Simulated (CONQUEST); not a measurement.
## InAs: converge calculation

System: InAs (P1, 8 atoms in the cell).
Method: Kohn-Sham DFT of a periodic cell, PBE, PseudoDojo NC PBE, no spin polarisation (CONQUEST 1.3).

The structure derives from a Materials Project entry. It belongs to a series of runs on one base structure; here: multisite_range = 10.

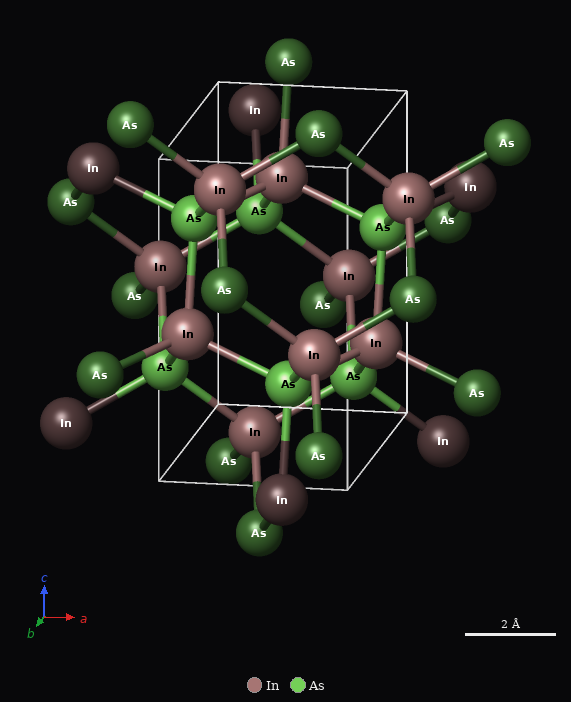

The structure as given in the input (ball-and-stick view of the cell of the calculation, seen at an oblique angle; neighbours outside the cell are drawn fainter). Near neighbours in the crystal (not all of them lie inside the picture): In has 4 As at 2.56 to 2.72 Å; As has 4 In at 2.56 to 2.72 Å.

### Input
```
IO.Title InAs
IO.Coordinates coords.dat
IO.FractionalAtomicCoords T
IO.Iprint 2
IO.Iprint_init 1
General.NumberOfSpecies 2
General.PseudopotentialType hamann
AtomMove.TypeOfRun static
AtomMove.FullStress T
Grid.GridCutoff 120
DM.SolutionMethod diagon
Diag.MPMesh T
Diag.GammaCentred T
Diag.MPMeshX 4
Diag.MPMeshY 2
Diag.MPMeshZ 2
Diag.kT 0.00183747
minE.SCTolerance 1e-6
Basis.MultisiteSF T
Multisite.LFD T
Multisite.Smear T
SC.MaxIters 100
IO.AtomChargeOutput T
%block ChemicalSpeciesLabel
1 114.820 In
2 74.920 As
%endblock
%block In
Atom.NumberOfSupports 9
Atom.MultisiteRange 10
Atom.LFDRange 10
%endblock
%block As
Atom.NumberOfSupports 9
Atom.MultisiteRange 10
Atom.LFDRange 10
%endblock
```

Command:
```bash
OMP_NUM_THREADS=1 Conquest
```

### Log
```
Simulation cell dimensions:     8.1474 a0 x    13.3959 a0 x    14.1116 a0

      Atomic coordinates (a0)
         Atom         X         Y         Z  Species
            1    0.0668   13.3875    9.3956        1
            2    4.1405   13.3875    2.3398        1
            3    4.0186    6.6487   11.7982        1
            4    8.0923    6.6487    4.7424        1
            5    3.9816    4.9170    2.3158        2
            6    8.0553    4.9170    9.3716        2
            7    4.0109   11.6727   11.6078        2
            8    8.0845   11.6727    4.5520        2

         Monkhorst-Pack mesh:   4 x   2 x   2 gamma-centred
        This calculation includes non-local pseudopotentials,
         with a maximum core radius of      8.41238623

    Job title: InAs
    Job to be run: static calculation

    Ground state search:
      Support functions represented with PAO basis
      Multi-site SFs used with local filter diagonalisation
      Non-spin-polarised electrons
      Solving for the K matrix using diagonalisation
      Using Fermi-Dirac smearing

    Integration grid size:     48 x   72 x   72

    Integration grid spacing:  0.170 a0 x 0.186 a0 x 0.196 a0

    Number of species:  2
    --------------------------------------------------------
    |   #  mass (au)  Charge (e)  SF Rad (a0)  NSF  Label  |
    --------------------------------------------------------
    |   1    114.820      13.000       18.412    9  In     |
    |   2     74.920      15.000       16.962    9  As     |
    --------------------------------------------------------

          PAOs are contracted to multi-site support functions
          SCF tolerance:                 0.00000100
          SCF iterations:               100

    The functional used will be GGA PBE96

           radial cut-off to be used is taken to be max PAO cut-off radius for this species:    8.412386

           greatest ang. mom. for making density from PAOs:  2

           radial cut-off to be used is taken to be max PAO cut-off radius for this species:    6.962356

           greatest ang. mom. for making density from PAOs:  2
    Minimum blocs/proc is     3888. Maximum blocs/proc is     3888
    set_atom_dens: In set_atomic_density, electrons :     112.000000000000
 matrix_size & matrix_size_padH =           72          72
    Init_SFcoeff: Time for making initial multi-site SF coeffficients:         711.21642100 ms

    Screened ion int: energy:    -528.149568322946 Ha

    new_SC_potl: Starting.  Tolerance:  0.10000E-05

    PulayMixSC: Starting Pulay mixing, A_up =  0.500 A_dn =  0.500
    PulayMixSC: Spin non-polarised calculation.
    Init_SFcoeff: Time for making initial multi-site SF coeffficients:         712.13369300 ms
          Harris-Foulkes Energy            :      -690.095334854140333 Ha
          GroundState Energy (E-(1/2)TS)   :      -690.095548722770332 Ha
          Free Energy (E-TS)               :      -690.095762591400330 Ha
          DFT Total Energy                 :      -689.998881357039409 Ha
          Total number of electrons        :       111.999999999997556
    PulayMixSC: Pulay iteration     1 residual:              0.11660E-02
    Init_SFcoeff: Time for making initial multi-site SF coeffficients:         711.73501300 ms
          Harris-Foulkes Energy            :      -690.050516167361707 Ha
          GroundState Energy (E-(1/2)TS)   :      -690.050671838359790 Ha
          Free Energy (E-TS)               :      -690.050827509357873 Ha
          DFT Total Energy                 :      -690.048052520228225 Ha
          Total number of electrons        :       112.000064150929362
    PulayMixSC: Pulay iteration     2 residual:              0.38076E-03
    Init_SFcoeff: Time for making initial multi-site SF coeffficients:         708.72883400 ms
          Harris-Foulkes Energy            :      -690.049073576456976 Ha
          GroundState Energy (E-(1/2)TS)   :      -690.049234965484402 Ha
          Free Energy (E-TS)               :      -690.049396354511941 Ha
          DFT Total Energy                 :      -690.048910161763160 Ha
          Total number of electrons        :       112.000097782224842
    PulayMixSC: Pulay iteration     3 residual:              0.15887E-03
    Init_SFcoeff: Time for making initial multi-site SF coeffficients:         712.67124700 ms
          Harris-Foulkes Energy            :      -690.049014225203791 Ha
          GroundState Energy (E-(1/2)TS)   :      -690.049171323403698 Ha
          Free Energy (E-TS)               :      -690.049328421603605 Ha
          DFT Total Energy                 :      -690.048945504785024 Ha
          Total number of electrons        :       112.000121825341694
    PulayMixSC: Pulay iteration     4 residual:              0.29760E-04
    Init_SFcoeff: Time for making initial multi-site SF coeffficients:         711.78629700 ms
          Harris-Foulkes Energy            :      -690.049004377879783 Ha
          GroundState Energy (E-(1/2)TS)   :      -690.049166233584401 Ha
          Free Energy (E-TS)               :      -690.049328089289020 Ha
          DFT Total Energy                 :      -690.048939650418788 Ha
          Total number of electrons        :       112.000123910576448
    PulayMixSC: Pulay iteration     5 residual:              0.15801E-04
    Init_SFcoeff: Time for making initial multi-site SF coeffficients:         711.03349800 ms
          Harris-Foulkes Energy            :      -690.048989390136626 Ha
          GroundState Energy (E-(1/2)TS)   :      -690.049148999817589 Ha
          Free Energy (E-TS)               :      -690.049308609498439 Ha
          DFT Total Energy                 :      -690.048989251696867 Ha
          Total number of electrons        :       112.000124432621277
    PulayMixSC: Pulay iteration     6 residual:              0.29656E-05
    Init_SFcoeff: Time for making initial multi-site SF coeffficients:         711.81719400 ms
          Harris-Foulkes Energy            :      -690.048989252612841 Ha
          GroundState Energy (E-(1/2)TS)   :      -690.049148975629350 Ha
          Free Energy (E-TS)               :      -690.049308698645859 Ha
          DFT Total Energy                 :      -690.048989246567999 Ha
          Total number of electrons        :       112.000124408809398
    PulayMixSC: Pulay iteration     7 residual:              0.89751E-06
    PulayMixSC: Reached SCF tolerance of  0.89751E-06 after      7 iterations
      | Number of electrons      =       112.000124
      |* band energy as 2Tr[K.H] =       -98.235323737359266 Ha
      |  screened ion-ion energy =      -528.149568322946493 Ha
      |  Ha correction           =         1.050045182000921 Ha
      |  XC correction           =       -64.714143682545966 Ha
      | GS Energy as E-(1/2)TS   =      -690.049148975629350 Ha
      | Free Energy as E-TS      =      -690.049308698645859 Ha
      |* Harris-Foulkes energy   =      -690.048989252612841 Ha
      |* DFT total energy        =      -690.048989246567999 Ha
      |  estimated accuracy      =        -0.000000006044843 Ha

    force: Forces on atoms (Ha/a0)
    force:  Atom   X              Y              Z
    force:     1  -0.0114021829  -0.0038180074  -0.0110890850
    force:     2  -0.0114021829  -0.0038180074  -0.0110890850
    force:     3  -0.0030072993   0.0015723224  -0.0055881282
    force:     4  -0.0030072993   0.0015723224  -0.0055881282
    force:     5   0.0028873514   0.0061022468   0.0060762226
    force:     6   0.0028873514   0.0061022468   0.0060762226
    force:     7   0.0117908874  -0.0039113644   0.0103767547
    force:     8   0.0117908874  -0.0039113644   0.0103767547

    force: Maximum force :        0.01179089(Ha/a0) on atom         7 in x direction
    force: Force Residual:        0.01279447 Ha/a0
    force: Total stress:         -3.47052926     0.74774935    -0.51691417 GPa
                             0.74907533    -3.18984196     0.82063898
                            -0.51699205     0.81836740    -1.96368801
    force: Average pressure:      2.87468641 GPa

    force: Finished force
    get_E_and_F: Change in energy during last step of electronic optimisation:  0.13752E-06

    BIBLIOGRAPHY: Please consider citing the following references in the conquest.bib file

    CONQUEST:         Bowler2002pt, Miyazaki2004, Nakata2020
    Basis:            Bowler2019, Nakata2014, Nakata2015
    DM:               Bowler:2006xr
    Pseudopotentials: Hamann2013, Bowler2019
    XC functional:    Perdew1996
```

### File coords.dat
```
    8.1473646487     0.0000000000     0.0000000000
    0.0000000000    13.3958633024     0.0000000000
    0.0000000000     0.0000000000    14.1116495177
8
  0.0082025000   0.9993740000   0.6658035000 1 T T T
  0.5082025000   0.9993740000   0.1658035000 1 T T T
  0.4932440000   0.4963250000   0.8360630000 1 T T T
  0.9932440000   0.4963250000   0.3360630000 1 T T T
  0.4887020000   0.3670550000   0.1641040000 2 T T T
  0.9887020000   0.3670550000   0.6641040000 2 T T T
  0.4922895000   0.8713660000   0.8225685000 2 T T T
  0.9922895000   0.8713660000   0.3225685000 2 T T T
```

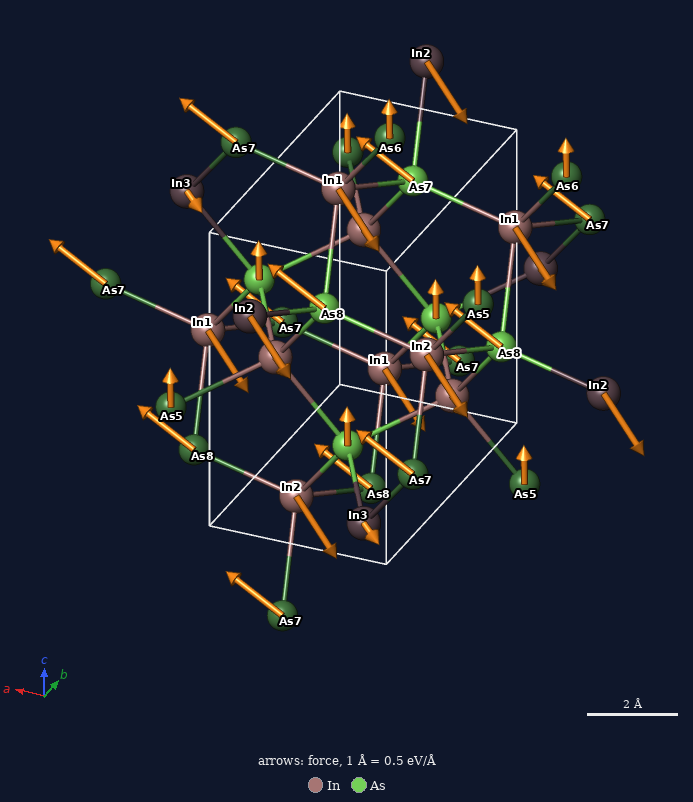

Forces on the atoms as orange arrows (ball-and-stick view of the cell of the calculation, seen at an oblique angle; neighbours outside the cell are drawn fainter; atoms are numbered from 1 in the order of the input). The largest act on In1, In2 (0.84 eV/Å); As7, As8 (0.83 eV/Å); As5, As6 (0.47 eV/Å); In3, In4 (0.34 eV/Å). The geometry is not a stationary point of this energy.

### Key numbers

- outcome: converged
- space group (tolerance 0.01 Å): P1 (1)
- electrons treated: 112
- free energy: −18777.1983 eV
- Fermi energy of the self-consistent step: −4.701 eV
- gap on the k-point mesh: 0.05 eV
- pressure: 2.87 GPa
- largest force (length of the vector): 0.841 eV/Å
- hardware: 1 thread of AMD EPYC (Zen 5), 24 GiB of memory available, shared host
- wall time: 71 s
- peak memory: 2 GiB
